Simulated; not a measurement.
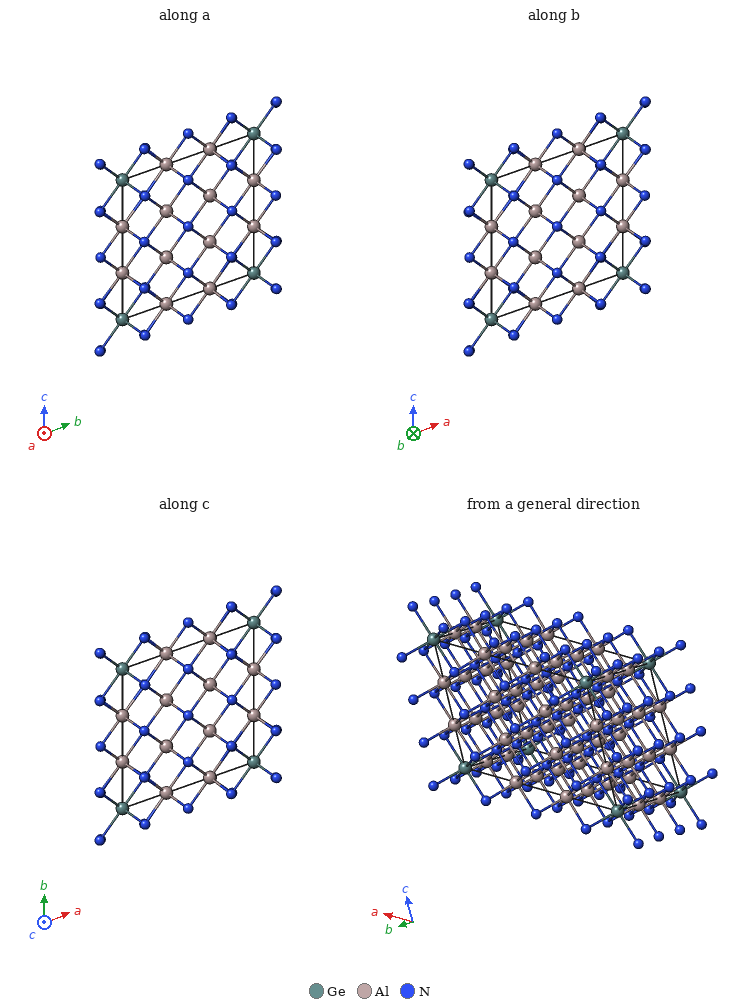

Ball-and-stick model, viewed along the a axis, along the b axis, along the c axis and from a general direction. The frame is the simulation cell; atoms at its boundary are shown with their periodic copies. A few atoms beyond the faces are included.

Size of the cell: a = 8.35 Å, b = 8.35 Å, c = 8.35 Å, α = 60.00°, β = 60.00°, γ = 60.00°.

Sticks mark Al–N up to 2.47 Å, Ge–N up to 2.48 Å (cut-off distances).

The composition is Al26GeN27.

Question: Give the crystal system and centring.

Answer: Face-centred cubic.

Question: Give the coordination environment of Ge.

Answer: Six N in an octahedral arrangement at about 2.0 Å.

Question: What is the coordination of Al?

Answer: Each Al has six N in an octahedral arrangement at about 1.9 to 2.0 Å.

Question: What extended units do the bonds make?

Answer: The bonds build a three-dimensional framework.

Origin of the cell: an entry, possibly a prediction, of the Crystallography Open Database, repeated into a supercell with a point defect put in. Earlier steps of the study may have refined or changed the cell and positions. A calculation with the program used it as input.

At this level of theory the cell isn't at rest (compressed, at 29 GPa), so its distances can differ from those at equilibrium, the more so the softer the solid.

The run behind this (54 atoms in its input) needed 94 s (wall time) on one thread of AMD EPYC 9R45 (Zen 5). Launch command: `dft run input.yaml --threads 1 --pin off --max-ram 3072MiB --backend cpu --events-out ev --progress --plain --runs-dir out`. The host was shared with other jobs. The program was a development build.
